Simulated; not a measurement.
**AsH₂+ (singlet): correlated methods under varied settings at scale of all distances = 0.879**

What do other methods and options give for AsH₂+ (singlet) at this geometry, and how long do they take?

Method: the settings change from run to run; program: unnamed code, Gaussian basis.

15 further runs of the same task are left out: 8 that didn't finish, 7 set aside as unsound or not needed.

### Step 1. The system

The geometry derives from a PBE0/def2-TZVP stationary point (not a proven minimum). All distances are scaled together. No spin-orbit coupling is included. The filled d shell of As may be among the frozen orbitals whatever the setting's name suggests; the logs give the count.

3 atoms, charge 1, spin multiplicity 1.

Atoms are counted from 1 here; the program's logs count them from 0.

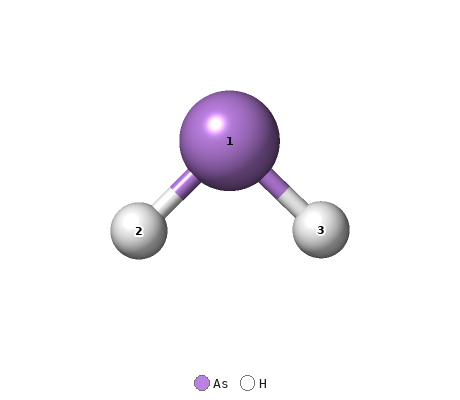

The geometry (arsenic purple, hydrogen white); atoms are numbered from 1 in the order of the file.

### Step 2. BCCD on UHF/6-31G*

in.yaml reads:

```yaml
crystal:
  periodic: [false, false, false]
  atoms:
    - {symbol: As, position_ang: [0.000000, -0.024705, 0.000000]}
    - {symbol: H, position_ang: [0.000000, 0.918197, -0.958901]}
    - {symbol: H, position_ang: [0.000000, 0.918195, 0.958902]}
basis:
  gaussian: {orbitals: "6-31G*"}
total_charge: 1
magnetization: {spin_polarized: true, initial_magnetization: 0}
correlation: {method: bccd, electrons: outside_noble_gas}
scf: {lower_state_search: off}
output: {forces: true}
```

Run with:

```bash
dft run in.yaml --threads 1 --pin off --events-out ev --progress --plain --max-ram 2393MiB
```

The program printed, cut to the lines that bear on the results:

```text
Functional definition: HF
  name "HF"
  cite "Fock, Z. Phys. 61, 126 (1930) doi:10.1007/BF01340294"
  parent pbe
[...]
395 factors; integrals over basis functions are off by at most 4.1e-4 eV
[...]
mean field -60808.99442158 eV, -2234.6893271764 hartree, gradient 1.8e-6 eV, S^2 0.290106; 1 other end points of the search recorded, 0 dependent functions left out
14 core orbitals not correlated: weight in the atoms' cores, before any rotation towards them, 1.000 or more for the frozen orbitals, at most 0.000 for the correlated occupied ones
reference -60808.99442158 eV, -2234.6893271764 hartree; 3, 3 occupied and 22, 22 virtual orbitals, 395 factors
second order -1.80195250 eV of doubles, -0.00000000 eV of singles
cycle   1  -2.20640081 eV  change   -4.0e-1 eV  update   5.4e-2
[...]
cycle  15  -2.53061055 eV  change   -4.6e-8 eV  update   5.2e-7
[...]
Total energy: -60811.52503214 eV, -2234.7823253989 hartree
Atom 0 at     0.000000    -0.024705     0.000000 Å, force     0.000000    -7.602823    -0.000007 eV/Å
Atom 1 at     0.000000     0.918197    -0.958901 Å, force    -0.000000     3.801415    -4.126837 eV/Å
Atom 2 at     0.000000     0.918195     0.958902 Å, force    -0.000000     3.801408     4.126844 eV/Å
Dipole moment:    -0.000000     0.242985     0.000000 e Å
Checks for a lower state left out: starts, cluster_reference, orbital_swaps, neighbouring_geometries, increment
```

It took 1.3 s on 1 thread of Arm Neoverse V2, shared host.

From the report: ⟨S²⟩ of the determinant 0.290 (pure singlet: 0.00); correlation -2.5306 eV; largest double amplitude 0.10.

### Step 3. BCCD on RHF/def2-SVPD

in.yaml reads:

```yaml
crystal:
  periodic: [false, false, false]
  atoms:
    - {symbol: As, position_ang: [0.000000, -0.024705, 0.000000]}
    - {symbol: H, position_ang: [0.000000, 0.918197, -0.958901]}
    - {symbol: H, position_ang: [0.000000, 0.918195, 0.958902]}
basis:
  gaussian: {orbitals: def2-SVPD}
total_charge: 1
magnetization: {spin_polarized: false}
correlation: {method: bccd, electrons: valence}
scf: {lower_state_search: full}
```

The command is unchanged.

The program printed, cut to the lines that bear on the results:

```text
Functional definition: HF
  name "HF"
  cite "Fock, Z. Phys. 61, 126 (1930) doi:10.1007/BF01340294"
  parent pbe
[...]
522 factors; integrals over basis functions are off by at most 1.2e-3 eV
[...]
mean field -60809.49614507 eV, -2234.7077651745 hartree, gradient 2.9e-6 eV, S^2 0.000000; 0 other end points of the search recorded, 0 dependent functions left out; unrestricted orbitals would lower it
9 core orbitals not correlated: weight in the atoms' cores, before any rotation towards them, 1.000 or more for the frozen orbitals, at most 0.000 for the correlated occupied ones
reference -60809.49614507 eV, -2234.7077651745 hartree; 8, 8 occupied and 37, 37 virtual orbitals, 522 factors
second order -5.86463435 eV of doubles, -0.00000000 eV of singles
cycle   1  -6.00171090 eV  change   -1.4e-1 eV  update   6.1e-2
[...]
cycle   9  -6.28011493 eV  change    1.7e-5 eV  update   8.8e-6
Total energy: -60815.77626001 eV, -2234.9385551415 hartree
```

Wall time 0.75 s (1 thread of Arm Neoverse V2, shared host).

From the report: correlation -6.2801 eV; largest double amplitude 0.10.

### Step 4. NEVPT2(10,7)/STO-3G

in.yaml reads:

```yaml
crystal:
  periodic: [false, false, false]
  atoms:
    - {symbol: As, position_ang: [0.000000, -0.024705, 0.000000]}
    - {symbol: H, position_ang: [0.000000, 0.918197, -0.958901]}
    - {symbol: H, position_ang: [0.000000, 0.918195, 0.958902]}
basis:
  gaussian: {orbitals: STO-3G}
total_charge: 1
hamiltonian: {pseudopotentials: {relativity: scalar}}
correlation: {method: sc_nevpt2, electrons: all, active_space: {window: {electrons: 10, orbitals: 7}}}
```

Launched as before.

The program printed, cut to the lines that bear on the results:

```text
Functional definition: HF
  name "HF"
  cite "Fock, Z. Phys. 61, 126 (1930) doi:10.1007/BF01340294"
  parent pbe
[...]
202 factors; integrals over basis functions are off by at most 1.2e-5 eV
[...]
mean field -60661.06694191 eV, -2229.2530925671 hartree, gradient 7.3e-7 eV, S^2 0.000000; 0 other end points of the search recorded, 0 dependent functions left out; unrestricted orbitals would lower it
reference -60661.06694191 eV, -2229.2530925671 hartree; 17, 17 occupied and 3, 3 virtual orbitals, 202 factors
state -60661.89806914 eV, -2229.2836359295 hartree
state -60661.89806914 eV, -2229.2836359295 hartree; corrected -60662.04642351 eV, -2229.2890878519 hartree
state -60661.84886000 eV, -2229.2818275272 hartree
state -60661.84886000 eV, -2229.2818275272 hartree; corrected -60662.08706269 eV, -2229.2905813145 hartree
state -60661.84886000 eV, -2229.2818275272 hartree; corrected -60662.08706269 eV, -2229.2905813145 hartree
WARN: 2 active orbitals are nearly empty or full. The corrections depend on them more than the energy does, and are more stable in an active space without them
WARN: the results are in doubt because another end's mean lies 0.049 eV lower, and its corrected mean 0.041 eV higher
Total energy: -60662.08706269 eV, -2229.2905813145 hartree
Relativity: scalar
In doubt: another end's mean lies 0.049 eV lower, and its corrected mean 0.041 eV higher
```

Run time: 1.3 s. Hardware: 1 thread of Arm Neoverse V2, shared host.

From the report: 221 determinants; active occupations 2.00, 2.00, 2.00, 1.98, 1.94, 0.06, 0.02. The program marks this result as in doubt; its last lines say why.

### Step 5. CCSDT on UHF/cc-pVDZ

in.yaml reads:

```yaml
crystal:
  periodic: [false, false, false]
  atoms:
    - {symbol: As, position_ang: [0.000000, -0.024705, 0.000000]}
    - {symbol: H, position_ang: [0.000000, 0.918197, -0.958901]}
    - {symbol: H, position_ang: [0.000000, 0.918195, 0.958902]}
basis:
  gaussian: {orbitals: cc-pVDZ}
total_charge: 1
magnetization: {spin_polarized: true, initial_magnetization: 0}
correlation: {method: ccsdt, electrons: outside_noble_gas}
```

Same command.

The program printed, cut to the lines that bear on the results:

```text
Functional definition: HF
  name "HF"
  cite "Fock, Z. Phys. 61, 126 (1930) doi:10.1007/BF01340294"
  parent pbe
[...]
722 factors; integrals over basis functions are off by at most 8.7e-8 eV
[...]
mean field -60816.25568372 eV, -2234.9561736379 hartree, gradient 4.4e-6 eV, S^2 0.296898; 6 other end points of the search recorded, 0 dependent functions left out
determinant -60816.25568372 eV, -2234.9561736379 hartree, with singles and doubles -60819.23795289 eV, -2235.0657700085 hartree
determinant -60814.55580442 eV, -2234.8937042258 hartree, with singles and doubles -60817.47956987 eV, -2235.0011506246 hartree
determinant -60816.20032388 eV, -2234.9541392013 hartree, with singles and doubles -60819.25443131 eV, -2235.0663755793 hartree
determinant -60816.25568372 eV, -2234.9561736379 hartree, with singles and doubles -60819.24652606 eV, -2235.0660850667 hartree
determinant -60816.20032388 eV, -2234.9541392013 hartree, with singles and doubles -60819.25457491 eV, -2235.0663808567 hartree
14 core orbitals not correlated: weight in the atoms' cores, before any rotation towards them, 0.999 or more for the frozen orbitals, at most 0.000 for the correlated occupied ones
reference -60816.20032388 eV, -2234.9541392013 hartree; 3, 3 occupied and 20, 20 virtual orbitals, 722 factors
second order -2.36223685 eV of doubles, -0.00000000 eV of singles
cycle   1  -2.84518969 eV  change   -4.8e-1 eV  update   5.7e-2
[...]
cycle  13  -3.11557491 eV  change    5.3e-7 eV  update   1.3e-7
Total energy: -60819.31589879 eV, -2235.0686344675 hartree
```

It took 2.2 s on 1 thread of Arm Neoverse V2, shared host.

From the report: ⟨S²⟩ of the determinant 0.000 (pure singlet: 0.00); correlation -3.1156 eV; T1 0.010; largest double amplitude 0.11.

### Step 6. BCCD(T)/cc-pVDZ

in.yaml, as its differences from that of step 5:

```diff
@@ -10,2 +10,4 @@
 magnetization: {spin_polarized: true, initial_magnetization: 0}
-correlation: {method: ccsdt, electrons: outside_noble_gas}
+hamiltonian: {xc: {name: B3LYP}}
+correlation: {method: bccd_t, electrons: valence}
+scf: {lower_state_search: light}
```

The command is unchanged.

The program printed, cut to the lines that bear on the results:

```text
Functional definition: B3LYP
  name "B3LYP"
  cite "Stephens, Devlin, Chabalowski & Frisch, J. Phys. Chem. 98, 11623 (1994) doi:10.1021/j100096a001"
  cite "Becke, Phys. Rev. A 38, 3098 (1988) doi:10.1103/PhysRevA.38.3098"
  cite "Lee, Yang & Parr, Phys. Rev. B 37, 785 (1988) doi:10.1103/PhysRevB.37.785"
  cite "Vosko, Wilk & Nusair, Can. J. Phys. 58, 1200 (1980) doi:10.1139/p80-159"
[...]
415 factors; integrals over basis functions are off by at most 1.0e-3 eV
[...]
mean field -60862.90112971 eV, -2236.6703621606 hartree, gradient 2.2e-6 eV, S^2 0.000000; 2 other end points of the search recorded, 0 dependent functions left out
9 core orbitals not correlated: weight in the atoms' cores, before any rotation towards them, 1.000 or more for the frozen orbitals, at most 0.000 for the correlated occupied ones
reference -60815.92984783 eV, -2234.9441993899 hartree; 8, 8 occupied and 20, 20 virtual orbitals, 415 factors
second order -2.98689633 eV of doubles, -0.20609811 eV of singles
cycle   1  -3.55843195 eV  change   -3.7e-1 eV  update   5.1e-2
[...]
cycle   8  -3.75199709 eV  change    7.7e-6 eV  update   1.8e-5
perturbative correction -0.07372553 eV, -0.0027093634 hartree
Total energy: -60819.75557046 eV, -2235.0847921033 hartree
```

Wall time 1.8 s (1 thread of Arm Neoverse V2, shared host).

From the report: ⟨S²⟩ of the determinant 0.000 (pure singlet: 0.00); correlation -3.8257 eV; largest double amplitude 0.10.

### Step 7. CCSDT(Q) on UHF/def2-mTZVP

in.yaml reads:

```yaml
crystal:
  periodic: [false, false, false]
  atoms:
    - {symbol: As, position_ang: [0.000000, -0.024705, 0.000000]}
    - {symbol: H, position_ang: [0.000000, 0.918197, -0.958901]}
    - {symbol: H, position_ang: [0.000000, 0.918195, 0.958902]}
basis:
  gaussian: {orbitals: def2-mTZVP}
total_charge: 1
magnetization: {spin_polarized: true, initial_magnetization: 0}
correlation: {method: ccsdt_q, electrons: outside_noble_gas}
accuracy: high
output: {forces: true}
```

The command is unchanged.

The program printed, cut to the lines that bear on the results:

```text
Functional definition: HF
  name "HF"
  cite "Fock, Z. Phys. 61, 126 (1930) doi:10.1007/BF01340294"
  parent pbe
[...]
649 factors; integrals over basis functions are off by at most 4.7e-9 eV
[...]
mean field -60816.88813687 eV, -2234.9794158627 hartree, gradient 2.4e-8 eV, S^2 0.280167; 6 other end points of the search recorded, 0 dependent functions left out
determinant -60816.88813687 eV, -2234.9794158627 hartree, with singles and doubles -60819.54367897 eV, -2235.0770052349 hartree
determinant -60815.15317890 eV, -2234.9156573331 hartree, with singles and doubles -60817.83642703 eV, -2235.0142648831 hartree
determinant -60816.83898279 eV, -2234.9776094833 hartree, with singles and doubles -60819.57410256 eV, -2235.0781232809 hartree
determinant -60816.88813687 eV, -2234.9794158627 hartree, with singles and doubles -60819.55633989 eV, -2235.0774705152 hartree
determinant -60816.83898279 eV, -2234.9776094833 hartree, with singles and doubles -60819.56350210 eV, -2235.0777337214 hartree
14 core orbitals not correlated: weight in the atoms' cores, before any rotation towards them, 1.000 or more for the frozen orbitals, at most 0.000 for the correlated occupied ones
reference -60816.83898279 eV, -2234.9776094833 hartree; 3, 3 occupied and 25, 25 virtual orbitals, 649 factors
second order -2.11181344 eV of doubles, -0.00000000 eV of singles
cycle   1  -2.52453228 eV  change   -4.1e-1 eV  update   5.6e-2
[...]
cycle  21  -2.78663776 eV  change  -2.0e-10 eV  update  3.1e-10
perturbative correction -0.00175276 eV, -0.0000644127 hartree
[...]
Total energy: -60819.62737331 eV, -2235.0800809450 hartree
Atom 0 at     0.000000    -0.024705     0.000000 Å, force     0.000000    -7.236614    -0.000007 eV/Å
Atom 1 at     0.000000     0.918197    -0.958901 Å, force    -0.000000     3.618311    -3.963282 eV/Å
Atom 2 at     0.000000     0.918195     0.958902 Å, force    -0.000000     3.618304     3.963288 eV/Å
Dipole moment:    -0.000000     0.229004     0.000000 e Å
```

Wall time 21 s (1 thread of Arm Neoverse V2, shared host); peak memory 0.5 GiB.

From the report: ⟨S²⟩ of the determinant 0.000 (pure singlet: 0.00); correlation -2.7884 eV; T1 0.012; largest double amplitude 0.11.

### Step 8. The runs in one table

Where basis and cores are those of an earlier FCI/cc-pVDZ run (-60819.3185 eV), and the state is the same kind, the miss against it is given. † marks a result that the program doubts.

```
                                 level         correlated  functions  energy (eV)  from FCI (meV)    time
                    BCCD on UHF/6-31G*  outside noble gas         39  -60811.5250                   1.3 s
                 BCCD on RHF/def2-SVPD            valence         54  -60815.7763                  0.75 s
NEVPT2(10,7)/STO-3G (relativity set) †                all         20  -60662.0871                   1.3 s
                  CCSDT on UHF/cc-pVDZ  outside noble gas         37  -60819.3159             2.6   2.2 s
   BCCD(T)/cc-pVDZ (on B3LYP orbitals)            valence         37  -60819.7556                   1.8 s
            CCSDT(Q) on UHF/def2-mTZVP  outside noble gas         42  -60819.6274                    21 s
```

### Step 9. Summary of results

| quantity | value |
| --- | --- |
| runs | 6 |
| quickest | BCCD on RHF/def2-SVPD, 0.75 s |
| slowest | CCSDT(Q) on UHF/def2-mTZVP, 21 s |

What this shows: Total energies in different bases, with other cores or another treatment of relativity can't be set against each other. CCSDT(Q) on UHF/def2-mTZVP took 27 times as long as BCCD on RHF/def2-SVPD; the jobs differ in more than the method.
